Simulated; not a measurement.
# Ga2O3 (R-3c):In_Ga, thermodynamic levels from a 80-atom cell, part 2 of 2

Charge states of In_Ga in Ga2O3 (R-3c), set against the band edges. Model: a cell of 80 host atoms with 1 Ga taken out and 1 In put in.

Place-levels on PBEsol runs: charge-transition levels and formation energies with image-charge correction and potential alignment at the atomic sites.

So far. Step 3 (Levels against the band edges, PBEsol): Under PBEsol the gap is 2.70 eV, (+1/0) 0.00 (with band filling), (0/−1) 2.71 (outside the gap) (with band filling) eV.

## (3) Levels against the band edges, PBEsol (continued)

Levels between the charges placed, in eV above the valence top:

```
        gap (eV)  (+1/0)  (0/−1)
PBEsol      2.70    0.00    2.71
```

Corrections by state:

```
charge  moment (μB)  image terms and alignment (eV)  band filling (eV)                                  ε used  over the lowest of its charge, as the program ranks them, band filling apart (eV)
    +1          1.0                           0.232             -0.157  principal values (13.06, 13.06, 18.86)                                                                              0.000
     0          0.0                           0.000                  -                                       -                                                                              0.000
    −1          1.0                          -0.032             -1.348  principal values (13.06, 13.06, 18.86)                                                                              0.000
```

The charged structures listed were also run neutral, and place-levels reads from each pair, by the potential or the spins, how wide the charge is by which they differ; that can be the carrier of either run.

```
charge  rms radius (Å)  spread where it is widest against the cell (Å)  wide from (Å)  reading
    +1             4.3                                            2.49           1.43     wide
    −1             6.0                                            3.48           1.43     wide
```

The neutral runs of these pairs need not share the spin of the lowest neutral state, and very wide values only mean spread over the cell.

From the program's caveats on the states, each cut to its opening words:

- charge +1 (1 μB): it parts from the run at its places by a charge that spreads by about 2.5 Å along one vector (1.4 Å or more is wide), by its potential at epsilon [4.48, 4.48, [...]
- charge +1 (1 μB): a band-filling correction moves a carrier to the host's band edge, which changes its energy by -0.157 eV
- charge −1 (1 μB): it parts from the run at its places by a charge that spreads by about 3.5 Å along one vector (1.4 Å or more is wide), by its potential at epsilon [4.48, 4.48, [...]
- charge −1 (1 μB): a band-filling correction moves a carrier to the host's band edge, which changes its energy by -1.348 eV
- charge −1 (1 μB): its moments are held at its close (magnetization.spin_locking), by a field of 0.520 eV a Bohr magneton, and its energy and levels are of the state that this [...]

The host's formation energy from the elements is -1.926 eV per atom; it sets how far the chemical potentials can move.

Formation energies (eV), Ga-rich (Δμ(Ga) = 0.00 eV, Δμ(O) = -3.21 eV, Δμ(In) = 0.00 eV):

```
charge  Fermi level at the valence top  at the conduction bottom
    +1                            1.26                      3.95
     0                            1.26                      1.26
    −1                            3.96                      1.26
```

Formation energies (eV), O-rich (Δμ(O) = 0.00 eV, Δμ(Ga) = -4.81 eV, Δμ(In) = 0.00 eV):

```
charge  Fermi level at the valence top  at the conduction bottom
    +1                           -3.56                     -0.86
     0                           -3.56                     -3.56
    −1                           -0.85                     -3.55
```

The charge transition levels (eV, zero at the valence-band top of the host):

```
       conduction bottom  valence top
In_Ga               2.70         0.00
```

```
        level  energy (eV)
In_Ga  (+1/0)         0.00
In_Ga  (0/−1)         2.71
```

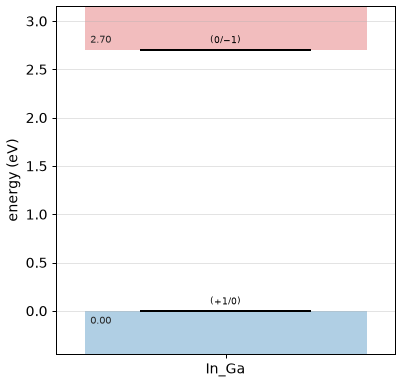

Charge transition levels. Shaded: valence and conduction bands.

## (4) Levels against the band edges, r2SCAN

r2SCAN on the same structure is run to see how far the result rests on the functional, though not on the errors that semilocal functionals share; the sampling changes too, to one point at (¼, ¼, ¼), so differences hold both changes.

qm1_M1.r2scan/input.yaml reads:

```yaml
crystal:
  checkpoint: "../qm1_M1.relax.run"
  host: checkpoint
total_charge: -1
basis:
  ecutwfc: 500
  xc_grid: 2
hamiltonian:
  xc: r2scan
kpoints:
  mp_grid: { grid: [1, 1, 1], shift: [0.25, 0.25, 0.25] }
magnetization:
  spin_polarized: true
  initial_magnetization: 1
  spin_locking: { lock_magnetization: hard }
scf:
  occupations: { method: fermi_dirac, width: 0.01 }
  max_iter: 80
output:
  forces: true
  eigenvalues: true
  charged_corrections:
    epsilon: [4.48, 4.48, 4.35]
    static_epsilon: [13.06, 13.06, 18.86]
    defect_position: [0.572144, 0.572144, 0.572144]
checkpoint:
  write: "../qm1_M1.r2scan.run"
  compress: false
  write_wavefunctions: false
  write_every: 100000
```

Wall time 87 s (8 threads of Arm Neoverse V2, shared host); peak memory 4.6 GiB.

levels.r2scan.yaml reads:

```yaml
host:
  run: host.r2scan.run
states: [qm1_M1.r2scan.run, q0.r2scan.run, qp1_M1.r2scan.run]
geometry_from:
  qm1_M1.r2scan.run: qm1_M1.relax.run
  q0.r2scan.run: q0.relax.run
  qp1_M1.r2scan.run: qp1_M1.relax_smeared.run
  host.r2scan.run: host.relax.run
chemical_potentials:
  Ga:
    energy: -3790.266927
    dataset: "<sha256 of the dataset>"
  In:
    energy: -5611.820794
    dataset: "<sha256 of the dataset>"
```

On the command line:

```sh
dft place-levels levels.r2scan.yaml -- --threads 8 --pin off --max-ram 22609MiB
```

Numbers of over 12 decimals in the logs are rounded to 6 here.

Log:

```text
(+1/0) 0.001 eV beneath the valence edge (-0.175 eV without the band-filling correction), in the valence band
[...]
formation energy of charge +1: +1.091 eV with the Fermi level at the valence edge
formation energy of charge 0: +1.090 eV with the Fermi level at the valence edge
formation energy of charge -1: +4.574 eV with the Fermi level at the valence edge
  edges by r2scan, gap 3.464 eV; the host is sampled to repeats of 10.00 Å
[... the lines on each state left out ...]
```

Wall time 0.22 s (8 threads).

Under r2SCAN the gap is 3.46 eV, (+1/0) 0.00 (with band filling), (0/−1) 3.48 (outside the gap) (with band filling) eV; the stage before (PBEsol, at other k-points) gave a gap of 2.70 eV and levels within 0.78 eV of these.

## (5) Side by side

Levels between neighbouring charges, in eV above each run's own valence top:

```
                                        gap (eV)  (+1/0)  (0/−1)  CPU time a state at this stage (restarts are quicker than cold starts)
            PBEsol, 2×2×2 shifted mesh      2.70    0.00    2.71                                                                  21 min
r2SCAN on PBEsol structures, (¼, ¼, ¼)      3.46    0.00    3.48                                                                 8.6 min
```

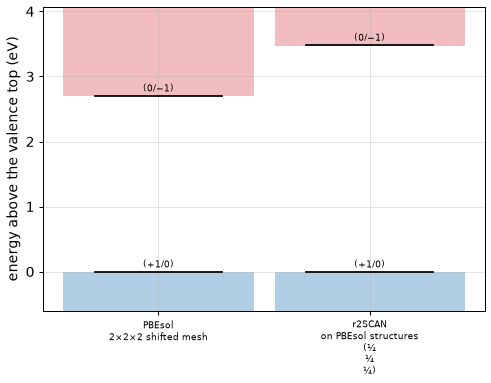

Levels between stable charges at each rung, each against its own band edges (shaded).

## (6) Outcome

- gap of the host: 2.70 eV (PBEsol)
- level (plus 1/0): 0.00 eV above the valence top (-0.16 eV above the valence top without the band-filling term)
- level (0/minus 1): 2.71 eV above the valence top, past the conduction bottom (4.05 eV above the valence top without the band-filling term)
- lowest of the charges placed, just above the valence top (0.02 eV): 0
- lowest of the charges placed, just below the conduction bottom (0.02 eV): 0
- lowest formation energy at mid-gap of the charges run, Ga-rich: 1.26 eV
- lowest formation energy at mid-gap of the charges run, O-rich: -3.56 eV

**Reading.** Of the charges placed (−1, 0 and +1), 0 is the lowest from 0.02 eV above the valence top to 0.02 eV below the conduction bottom, a gap of 2.70 eV. States placed: +1 at 1 μB; 0 at 0 μB; −1 at 1 μB. Other spin states or structures, where not listed, weren't placed. The program finds carriers beyond a band edge of the host and adds a band-filling term at charge −1 (-1.35 eV) and +1 (-0.16 eV); steps to such a charge show no bound level, and a defect level inside a band would be read the same way. In is taken at its element; compounds, which aren't counted here, bound the chemical potentials and would shift these formation energies. The lowest formation energy (O-rich) is negative across the gap, so the defect would form by itself: these chemical potentials lie beyond what competing compounds allow, or the host is unstable against it. Keep in mind: PBEsol makes the gap too small and tends to spread out bound carriers; where a gas molecule sets a chemical potential or the host's formation energy, its binding is uncorrected; spin–orbit coupling, which can matter with heavy atoms, is left out.

[Logs are printed without paths, hosts, clocks, repeated set-up lines and the standing remarks that a program may print on its own settings, such as how far it seeks lower states.]

[Hosts, paths, dates, database ids (printed as entryN), source tags and the programs' standing remarks are cut or masked in the printed files.]

[Where a table of states has a column of steps, it counts the stored structures, which are thinned; the runs took as many ionic steps or more.]

[A defect's name tells the site on which it was built; relaxed atoms can leave that site.]

[For some hosts the program warned that the k-mesh of the response run may be too coarse for force constants and the static dielectric constant; such warnings are not shown here.]
